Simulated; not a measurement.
**The substitutional impurity Ge_O in La2O3 (P-3m1) at charge −2**

Wanted: the geometry of Ge_O at charge −2 in La2O3 (P-3m1), and the states that it brings. We take a cell of 40 host atoms with 1 O taken out and 1 Ge put in.

Program: an electronic-structure code. Level of theory: plane-wave PAW DFT, PBEsol; relaxation and single points of a defect supercell at fixed charge in a uniform background. Results are calculated unless marked as measured.

## 1. The structure

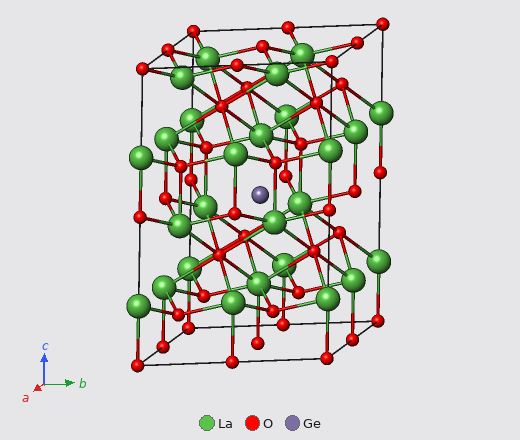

The starting structure, seen slightly off an axis (lanthanum green, oxygen red, germanium purple). Bonds to atoms that aren't drawn are left out. Some periodic images of atoms are drawn too.

The cell holds 40 atoms: 16 La, 23 O and 1 Ge. Cell: a = 7.812 Å, b = 7.812 Å, c = 12.083 Å, α = 90.0°, β = 90.0°, γ = 120.0°. It derives from La2O3 (space group P-3m1). Nearest the centre at fractional (0.333, 0.667, 0.677): Ge18 at 0.00 Å, La37 at 2.35 Å, La7 at 2.35 Å, La17 at 2.35 Å, La16 at 2.42 Å, O39 at 2.86 Å, O9 at 2.86 Å, O19 at 2.86 Å. The cell carries charge −2.

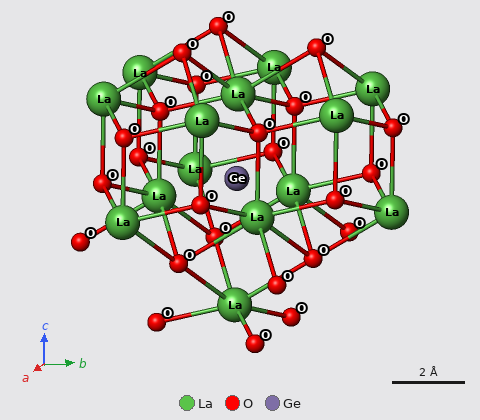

The atoms within 5 Å of the centre.

The host's dielectric constants go in as inputs: (4.91, 4.91, 4.84) for the electrons alone, (26.37, 26.37, 27.12) with the ions, computed on the host (DFPT, PBEsol).

The cell's shortest repeat is 7.8 Å.

## 2. Relaxation, PBEsol

Each atom starts 0.05 Å or so off its site in a random direction: a symmetric start keeps its symmetry, and would miss off-centre moves and Jahn–Teller distortions. Forces are taken at one point at (¼, ¼, ¼). The cell holds 2 electrons more than the neutral one, with a uniform background that keeps it neutral on the whole.

qm2.relax/input.yaml reads:

```yaml
crystal:
  lattice:
    - [7.81171717, -6.0e-08, 0.0]
    - [-3.90585854, 6.76514555, 0.0]
    - [0.0, 0.0, 12.08268204]
  atoms:
    - { symbol: La, position: [0.33333333, 0.16666667, 0.37730121] }
    - { symbol: La, position: [0.16666667, 0.33333333, 0.12269879] }
    - { symbol: O, position: [0.33333333, 0.16666667, 0.17701434] }
    - { symbol: O, position: [0.16666667, 0.33333333, 0.32298566] }
    - { symbol: O, position: [0.0, 0.0, 0.0] }
    - { symbol: La, position: [0.33333333, 0.16666667, 0.87730121] }
    - { symbol: La, position: [0.16666667, 0.33333333, 0.62269879] }
    - { symbol: O, position: [0.33333333, 0.16666667, 0.67701434] }
    - { symbol: O, position: [0.16666667, 0.33333333, 0.82298566] }
    - { symbol: O, position: [0.0, 0.0, 0.5] }
    - { symbol: La, position: [0.33333333, 0.66666667, 0.37730121] }
    - { symbol: La, position: [0.16666667, 0.83333333, 0.12269879] }
    - { symbol: O, position: [0.33333333, 0.66666667, 0.17701434] }
    - { symbol: O, position: [0.16666667, 0.83333333, 0.32298566] }
    - { symbol: O, position: [0.0, 0.5, 0.0] }
    - { symbol: La, position: [0.33333333, 0.66666667, 0.87730121] }
    - { symbol: La, position: [0.16666667, 0.83333333, 0.62269879] }
    - { symbol: Ge, position: [0.33333333, 0.66666667, 0.67701434] }
    - { symbol: O, position: [0.16666667, 0.83333333, 0.82298566] }
    - { symbol: O, position: [0.0, 0.5, 0.5] }
    - { symbol: La, position: [0.83333333, 0.16666667, 0.37730121] }
    - { symbol: La, position: [0.66666667, 0.33333333, 0.12269879] }
    - { symbol: O, position: [0.83333333, 0.16666667, 0.17701434] }
    - { symbol: O, position: [0.66666667, 0.33333333, 0.32298566] }
    - { symbol: O, position: [0.5, 0.0, 0.0] }
    - { symbol: La, position: [0.83333333, 0.16666667, 0.87730121] }
    - { symbol: La, position: [0.66666667, 0.33333333, 0.62269879] }
    - { symbol: O, position: [0.83333333, 0.16666667, 0.67701434] }
    - { symbol: O, position: [0.66666667, 0.33333333, 0.82298566] }
    - { symbol: O, position: [0.5, 0.0, 0.5] }
    - { symbol: La, position: [0.83333333, 0.66666667, 0.37730121] }
    - { symbol: La, position: [0.66666667, 0.83333333, 0.12269879] }
    - { symbol: O, position: [0.83333333, 0.66666667, 0.17701434] }
    - { symbol: O, position: [0.66666667, 0.83333333, 0.32298566] }
    - { symbol: O, position: [0.5, 0.5, 0.0] }
    - { symbol: La, position: [0.83333333, 0.66666667, 0.87730121] }
    - { symbol: La, position: [0.66666667, 0.83333333, 0.62269879] }
    - { symbol: O, position: [0.83333333, 0.66666667, 0.67701434] }
    - { symbol: O, position: [0.66666667, 0.83333333, 0.82298566] }
    - { symbol: O, position: [0.5, 0.5, 0.5] }
  host:
    repeats: [2, 2, 2]
    atoms:
      - { symbol: La, position: [0.66666667, 0.33333333, 0.75460243] }
      - { symbol: La, position: [0.33333333, 0.66666667, 0.24539757] }
      - { symbol: O, position: [0.66666667, 0.33333333, 0.35402868] }
      - { symbol: O, position: [0.33333333, 0.66666667, 0.64597132] }
      - { symbol: O, position: [0.0, 0.0, 0.0] }
total_charge: -2
basis:
  ecutwfc: 420
  xc_grid: 2
hamiltonian:
  xc: pbesol
kpoints:
  mp_grid: { grid: [1, 1, 1], shift: [0.25, 0.25, 0.25] }
scf:
  occupations: { method: fixed }
  max_iter: 80
output:
  forces: true
  charged_corrections:
    epsilon: [4.91, 4.91, 4.84]
    static_epsilon: [26.37, 26.37, 27.12]
    defect_position: [0.333333, 0.666667, 0.677055]
relax:
  f_tol: 0.01
  max_steps: 80
  random_displacement: { amplitude: 0.05, seed: 5625 }
checkpoint:
  write: "../qm2.relax.run"
  compress: false
  write_wavefunctions: true
  write_every: 100000
```

The run is started by

```sh
dft run input.yaml --threads 2 --pin off --max-ram 3768MiB --backend cpu --events-out ev --progress --plain --runs-dir out
```

Numbers of over 12 decimals in the logs are rounded to 6 here.

The log of the run:

```text
[... repeated set-up lines and file paths are left out, and long positions are rounded to six places ...]
Engine: dft, aarch64-unknown-linux-gnu
Pseudopotentials: kind: paw
Pseudopotential: La, paw, valence charge 11, recommended cutoff 420 eV (normal), La.paw
Pseudopotential: O, paw, valence charge 6, recommended cutoff 420 eV (normal), O.paw
Pseudopotential: Ge, paw, valence charge 14, recommended cutoff 420 eV (normal), Ge.paw
Functional definition: PBEsol
  exchange = pbesol_x
  correlation = pbesol_c
Crystal: 40 atoms, lattice volume = 638.538 Å³
Basis set: ecut = 420 eV, 12383 PW (Γ), exchange–correlation on 108×108×162 points (8 copies of the dense FFT grid, shifted against one another)
Bands: 205, of which v1, the nominal top of the filled ones, is band 165 counted from 1 (164 counted from 0)
Symmetry: 1 space group operations
k-points: 1
Non-local potential: La, projectors of the file, l = 0: 3, l = 1: 2, l = 2: 2, l = 3: 3
Non-local potential: O, projectors of the file, l = 0: 2, l = 1: 2, l = 2: 1
Non-local potential: Ge, projectors of the file, l = 0: 2, l = 1: 2, l = 2: 3, l = 3: 1
PAW form: soft (Blöchl's): semilocal exchange-correlation on the pseudo side does not see the compensation charge
PAW frozen core: La, regenerated for the run's functional, and the local potential with it (the file was generated under x = pbe(κ = 0.804, μ = 0.219515), c = pbe(β = 0.066725))
PAW frozen core: O, regenerated for the run's functional, and the local potential with it (the file was generated under x = pbe(κ = 0.804, μ = 0.219515), c = pbe(β = 0.066725))
PAW frozen core: Ge, regenerated for the run's functional, and the local potential with it (the file was generated under x = pbe(κ = 0.804, μ = 0.219515), c = pbe(β = 0.066725))
PAW one-centre angular grid: La, 590 points (default); XC on 64 Gauss nodes
PAW one-centre angular grid: O, 110 points (default); XC on 64 Gauss nodes
PAW one-centre angular grid: Ge, 590 points (default); XC on 64 Gauss nodes
Initial density: superposition of atomic densities (neutral atoms scaled as one to the charged cell's electrons: chi_scale 0, normalization atom), corrected by the library's trained network
Initial wavefunctions: pseudopotential atomic-orbital guess
Functional: x = pbesol(κ = 0.804, μ = 0.123457), c = pbesol(β = 0.046)
SCF iter   1: F=—  HF=-115776.326880 eV  |F-HF|=—  |Δ(HF+E_count)|=         —  Δρ=3.08e-2  dr2=7.14e0  ethr=1.77e-3  ⟨swp⟩=4.0  Hψ=752  notcnv=0  defer=37
preconditioner: auto → Resta (q_TF=auto, 2.444 Å⁻¹)  ε∞=5.0  [insulator: Δε(μ)=1.910 eV  Ē_g=12.717 eV  n_scr=146 (ndim 8)  ℏωp=25.4 eV  f_vac=0.018  ε∞_Penn≈5.0]
SCF iter   2: F=—  HF=-115774.939599 eV  |F-HF|=—  |Δ(HF+E_count)|=    1.39e0  Δρ=1.22e-2  dr2=1.01e0  ethr=1.77e-3  ⟨swp⟩=3.0  Hψ=368  notcnv=0  defer=36
SCF iter   3: F=—  HF=-115774.749914 eV  |F-HF|=—  |Δ(HF+E_count)|=   1.90e-1  Δρ=3.80e-3  dr2=2.06e-1  ethr=3.06e-4  ⟨swp⟩=3.0  Hψ=298  notcnv=0  defer=38
SCF iter   4: F=—  HF=-115774.704813 eV  |F-HF|=—  |Δ(HF+E_count)|=   4.51e-2  Δρ=1.59e-3  dr2=2.36e-2  ethr=6.23e-5  ⟨swp⟩=4.0  Hψ=331  notcnv=0  defer=38
SCF iter   5: F=—  HF=-115774.703448 eV  |F-HF|=—  |Δ(HF+E_count)|=   1.37e-3  Δρ=1.24e-3  dr2=9.32e-3  ethr=7.15e-6  ⟨swp⟩=3.0  Hψ=368  notcnv=0  defer=38
SCF iter   6: F=—  HF=-115774.702169 eV  |F-HF|=—  |Δ(HF+E_count)|=   1.28e-3  Δρ=2.05e-4  dr2=3.12e-4  ethr=2.83e-6  ⟨swp⟩=2.0  Hψ=297  notcnv=0  defer=38
SCF iter   7: F=—  HF=-115774.703199 eV  |F-HF|=—  |Δ(HF+E_count)|=   1.03e-3  Δρ=1.20e-4  dr2=1.01e-4  ethr=9.47e-8  ⟨swp⟩=2.0  Hψ=326  notcnv=0  defer=38
SCF iter   8: F=—  HF=-115774.703211 eV  |F-HF|=—  |Δ(HF+E_count)|=   1.17e-5  Δρ=6.49e-5  dr2=2.73e-5  ethr=3.07e-8  ⟨swp⟩=2.0  Hψ=313  notcnv=0  defer=38
SCF iter   9: F=-115774.703211 eV  HF=-115774.703211 eV  |F-HF|=3.67e-7  |Δ(HF+E_count)|=   1.25e-7  Δρ=1.72e-5  dr2=2.46e-6  ethr=7.58e-10  ⟨swp⟩=3.0  Hψ=827  notcnv=0
SCF 1 converged in 9 iterations: F = -115774.703211 eV  dr2 = 2.46e-6
  greatest PAW one-centre occupation: 0.999 electrons in one spin orbital (limit 2), on the Ge atom at site 17 (counted from 0), in its partial waves of l = 2
relax step   1: F+E_penalty+E_count = -115774.70321106 eV  Δ(F+E_penalty+E_count) = +0.000e0 eV  max|allowed force component| = 5.009e0 eV/Å  Δτ_max = 0.0000 Å  (9 SCF iters, dr2 threshold 2.50e-6 eV, accepted)
[... the SCF cycles and remarks between the steps are left out from here to the last step ...]
relax step   2: F+E_penalty+E_count = -115777.35057146 eV  Δ(F+E_penalty+E_count) = -2.647e0 eV  max|allowed force component| = 7.921e-1 eV/Å  Δτ_max = 0.1964 Å  (7 SCF iters, dr2 threshold 1.00e-4 eV, accepted)
relax step   3: F+E_penalty+E_count = -115778.05587140 eV  Δ(F+E_penalty+E_count) = -7.053e-1 eV  max|allowed force component| = 5.583e-1 eV/Å  Δτ_max = 0.1973 Å  (7 SCF iters, dr2 threshold 3.92e-5 eV, accepted)
relax step   4: F+E_penalty+E_count = -115778.20267257 eV  Δ(F+E_penalty+E_count) = -1.468e-1 eV  max|allowed force component| = 3.251e-1 eV/Å  Δτ_max = 0.0843 Å  (7 SCF iters, dr2 threshold 1.95e-5 eV, accepted)
relax step   5: F+E_penalty+E_count = -115778.26840277 eV  Δ(F+E_penalty+E_count) = -6.573e-2 eV  max|allowed force component| = 1.998e-1 eV/Å  Δτ_max = 0.0602 Å  (5 SCF iters, dr2 threshold 3.58e-5 eV, accepted)
relax step   6: F+E_penalty+E_count = -115778.34461742 eV  Δ(F+E_penalty+E_count) = -7.621e-2 eV  max|allowed force component| = 3.398e-1 eV/Å  Δτ_max = 0.1239 Å  (7 SCF iters, dr2 threshold 1.35e-5 eV, accepted)
relax step   7: F+E_penalty+E_count = -115778.39369908 eV  Δ(F+E_penalty+E_count) = -4.908e-2 eV  max|allowed force component| = 4.306e-1 eV/Å  Δτ_max = 0.0914 Å  (6 SCF iters, dr2 threshold 4.36e-5 eV, accepted)
relax step   8: F+E_penalty+E_count = -115778.43709938 eV  Δ(F+E_penalty+E_count) = -4.340e-2 eV  max|allowed force component| = 3.017e-1 eV/Å  Δτ_max = 0.1176 Å  (5 SCF iters, dr2 threshold 1.00e-4 eV, accepted)
relax step   9: F+E_penalty+E_count = -115778.49104714 eV  Δ(F+E_penalty+E_count) = -5.395e-2 eV  max|allowed force component| = 1.894e-1 eV/Å  Δτ_max = 0.1056 Å  (6 SCF iters, dr2 threshold 4.47e-5 eV, accepted)
relax step  10: F+E_penalty+E_count = -115778.52598657 eV  Δ(F+E_penalty+E_count) = -3.494e-2 eV  max|allowed force component| = 1.407e-1 eV/Å  Δτ_max = 0.0701 Å  (7 SCF iters, dr2 threshold 1.41e-5 eV, accepted)
relax step  11: F+E_penalty+E_count = -115778.54799253 eV  Δ(F+E_penalty+E_count) = -2.201e-2 eV  max|allowed force component| = 1.636e-1 eV/Å  Δτ_max = 0.0662 Å  (7 SCF iters, dr2 threshold 7.80e-6 eV, accepted)
[...]
SCF iter   3: F=—  HF=-115778.562232 eV  |F-HF|=—  |Δ(HF+E_count)|=   2.31e-7  Δρ=2.81e-5  dr2=4.47e-6  ethr=3.22e-9  ⟨swp⟩=2.0  Hψ=312  notcnv=0  defer=34
SCF iter   4: F=—  HF=-115778.562231 eV  |F-HF|=—  |Δ(HF+E_count)|=   6.94e-7  Δρ=5.76e-6  dr2=2.05e-7  ethr=1.35e-9  ⟨swp⟩=2.0  Hψ=299  notcnv=0  defer=34
SCF iter   5: F=-115778.562231 eV  HF=-115778.562231 eV  |F-HF|=2.81e-8  |Δ(HF+E_count)|=   7.16e-9  Δρ=2.57e-6  dr2=3.82e-8  ethr=3.03e-11  ⟨swp⟩=4.0  Hψ=702  notcnv=0
SCF 18 converged in 5 iterations: F = -115778.562231 eV  dr2 = 3.82e-8
relax step  18: F+E_penalty+E_count = -115778.56223082 eV  Δ(F+E_penalty+E_count) = -4.110e-5 eV  max|allowed force component| = 3.843e-3 eV/Å  Δτ_max = 0.0019 Å  (5 SCF iters, accepted)
NSCF: frozen V_eff on 1 k-points
the band table was solved once a step of the walk had ended and its energy, with any forces and stress, was formed, with the checks that follow a solve (1163 applications of the Hamiltonian). They found nothing against the state; [...]
SCF converged after 5 iterations
Free energy (F): -115778.562231 eV
Harris-Foulkes:  -115778.562231 eV  (|F-HF|=2.81e-8)
Internal energy: -115778.562231 eV  (E = F + TS)
E sigma→0 (E₀):  -115778.562231 eV
Fermi energy:    12.299676 eV
--- Per-component energies (eV) ---
  E_band       = 6.866202
  E_kinetic    = 7300.045018
  E_local      = -14048.144421  (includes V_loc(G=0)·N_el)
  E_nonlocal   = 3107.455642
  E_hartree    = 5240.290068
  E_xc         = -4021.825664
  E_vxc        = -4646.305452  (∫ρ·V_xc dr)
  E_paw        = -90754.766718  (= ΣΔE_a)
  E_vpaw       = -2186.820513  (= ΣTr[D̂ρ^β])
  E_aug_tail   = 0.056078  (compensation charges beyond the density's cutoff)
  E_ewald      = -22606.113944
  E_core_change = 4.441709  (= ΣΔE_core)
  E_smearing   = -0.000000  (= −TS)
  E_closure    = -0.000000  (closes the sum)
  E_deformation_potential = -42.914006  (in the stress; not in F)
  Σ components = -115778.562231   (vs F -115778.562231, Δ=0.00e0)
--- Forces (eV/Å), atoms counted from 1 ---
  atom   1  La     0.00026369    -0.00115352    -0.00145474
  atom   2  La    -0.00064321     0.00170205     0.00127728
  atom   3  O      0.00106110     0.00057851    -0.00020983
  atom   4  O      0.00068312     0.00368401    -0.00113663
  atom   5  O     -0.00016969     0.00034194    -0.00147399
  atom   6  La    -0.00007376    -0.00028118     0.00319605
  atom   7  La     0.00083979    -0.00287460    -0.00209211
  atom   8  O      0.00023564    -0.00018207    -0.00305415
  atom   9  O     -0.00050036    -0.00040781     0.00154159
  atom  10  O     -0.00189212     0.00124069     0.00212878
  atom  11  La     0.00139346    -0.00057550    -0.00374392
  atom  12  La     0.00132222    -0.00098084     0.00074732
  atom  13  O      0.00033221    -0.00067659     0.00009508
  atom  14  O      0.00129484    -0.00069149     0.00058758
  atom  15  O     -0.00053262     0.00059684    -0.00226121
  atom  16  La     0.00099376    -0.00036701     0.00271516
  atom  17  La    -0.00106423     0.00044800    -0.00096274
  atom  18  Ge     0.00081008     0.00190154    -0.00080078
  atom  19  O     -0.00182238     0.00116991     0.00020470
  atom  20  O      0.00037556    -0.00002596     0.00184959
  atom  21  La     0.00040762    -0.00061297     0.00155424
  atom  22  La     0.00125456    -0.00032638    -0.00032318
  atom  23  O     -0.00140691     0.00111175     0.00029615
  atom  24  O     -0.00131699     0.00086014     0.00197788
  atom  25  O     -0.00123086    -0.00004312    -0.00184948
  atom  26  La     0.00235725    -0.00166270     0.00106936
  atom  27  La    -0.00138378     0.00086389     0.00184420
  atom  28  O     -0.00079808     0.00064267     0.00083575
  atom  29  O     -0.00028610    -0.00022765    -0.00279661
  atom  30  O      0.00047140    -0.00017117     0.00200463
  atom  31  La     0.00128603     0.00074877    -0.00123615
  atom  32  La    -0.00128727    -0.00042161     0.00055608
  atom  33  O      0.00021716    -0.00122799    -0.00015577
  atom  34  O     -0.00277495    -0.00286252    -0.00095071
  atom  35  O      0.00084561    -0.00075442    -0.00185381
  atom  36  La     0.00059837     0.00028685     0.00384393
  atom  37  La     0.00124691    -0.00069615    -0.00161257
  atom  38  O      0.00046142    -0.00062748    -0.00289143
  atom  39  O     -0.00028846     0.00134901     0.00098871
  atom  40  O     -0.00123425     0.00030682     0.00157954
  max |Σ_I F_I| component: 4.58e-5 eV/Å
--- Charged-cell corrections in eV (Makov–Payne, q = -2.000 e, ε = [26.370, 26.370, 27.120]) ---
  F (periodic)     = -115778.562231  (uncorrected; the corrections below are reported, never added to it)
  E_corr1          = +0.326583  (monopole, q²α_M/2ε̄L, of the cell on which ε is isotropic)
  F Makov-Payne    = -115778.235648  (F + E_corr1; no measured alignment; for a localised charge, not one spread in a band: unchecked)
  no potential alignment in this run, which stands beside a crystal: run the host's input off dft write-host-input, and read the two finished runs by dft place-levels (neither reads a slab, a wire or a sheet, whose cell leaves a vacuum)
--- Band table (eV) ---
  k-point 0: bands = ["-19.5367", "-19.4792", "-19.4407", "-19.4206", [... 197 left out ...] "15.4982", "15.5129", "15.5204", "15.5302"]
--- Relaxed structure (18 steps of the walk, 18 accepted, 0 SCFs on fresh bases) ---
  F+E_penalty+E_count = -115778.56223082 eV   max|allowed force component| = 3.843e-3 eV/Å
  atoms:
    - { symbol: La, position: [0.343119, 0.168858, 0.372858] }
    - { symbol: La, position: [0.167768, 0.336778, 0.122684] }
    - { symbol: O, position: [0.332275, 0.165981, 0.170862] }
    - { symbol: O, position: [0.164319, 0.337940, 0.321016] }
    - { symbol: O, position: [0.006386, -0.005549, 0.003812] }
    - { symbol: La, position: [0.327034, 0.159586, 0.883367] }
    - { symbol: La, position: [0.116480, 0.272912, 0.638084] }
    - { symbol: O, position: [0.327390, 0.155455, 0.685214] }
    - { symbol: O, position: [0.148851, 0.319613, 0.835194] }
    - { symbol: O, position: [0.000908, 0.000507, 0.490101] }
    - { symbol: La, position: [0.340431, 0.660695, 0.384118] }
    - { symbol: La, position: [0.168915, 0.832066, 0.123726] }
    - { symbol: O, position: [0.336380, 0.664513, 0.175274] }
    - { symbol: O, position: [0.172803, 0.828447, 0.322381] }
    - { symbol: O, position: [0.005004, 0.507991, 0.002936] }
    - { symbol: La, position: [0.339168, 0.661999, 0.881983] }
    - { symbol: La, position: [0.160165, 0.840633, 0.621484] }
    - { symbol: Ge, position: [0.363678, 0.637393, 0.642679] }
    - { symbol: O, position: [0.170995, 0.830344, 0.827601] }
    - { symbol: O, position: [-0.050162, 0.479391, 0.489328] }
    - { symbol: La, position: [0.828173, 0.172891, 0.373743] }
    - { symbol: La, position: [0.663428, 0.337655, 0.115244] }
    - { symbol: O, position: [0.834554, 0.166472, 0.165587] }
    - { symbol: O, position: [0.669369, 0.332015, 0.301550] }
    - { symbol: O, position: [0.492857, -0.004112, 0.002942] }
    - { symbol: La, position: [0.825166, 0.175827, 0.892118] }
    - { symbol: La, position: [0.650889, 0.350170, 0.622187] }
    - { symbol: O, position: [0.812203, 0.188754, 0.696212] }
    - { symbol: O, position: [0.657698, 0.343416, 0.842371] }
    - { symbol: O, position: [0.521869, 0.051188, 0.489233] }
    - { symbol: La, position: [0.832380, 0.658011, 0.372815] }
    - { symbol: La, position: [0.664214, 0.833185, 0.122721] }
    - { symbol: O, position: [0.835040, 0.668717, 0.170904] }
    - { symbol: O, position: [0.663092, 0.836888, 0.321054] }
    - { symbol: O, position: [0.495414, 0.506242, 0.005102] }
    - { symbol: La, position: [0.841466, 0.674171, 0.883337] }
    - { symbol: La, position: [0.728127, 0.884596, 0.637868] }
    - { symbol: O, position: [0.845496, 0.673590, 0.685240] }
    - { symbol: O, position: [0.681560, 0.852297, 0.834992] }
    - { symbol: O, position: [0.528390, 0.472919, 0.467848] }
```

Wall time 3.5 min (2 threads of Arm Neoverse V2, shared host); peak memory 1.1 GiB.

(Part 1 of 2 ends here.)

[Logs are printed without paths, hosts, clocks, repeated set-up lines and the standing remarks that a program may print on its own settings, such as how far it seeks lower states.]

[Hosts, paths, dates, database ids (printed as entryN), source tags and the programs' standing remarks are cut or masked in the printed files.]

[A defect's name tells the site on which it was built; relaxed atoms can leave that site.]

[For some hosts the program warned that the k-mesh of the response run may be too coarse for force constants and the static dielectric constant; such warnings are not shown here.]
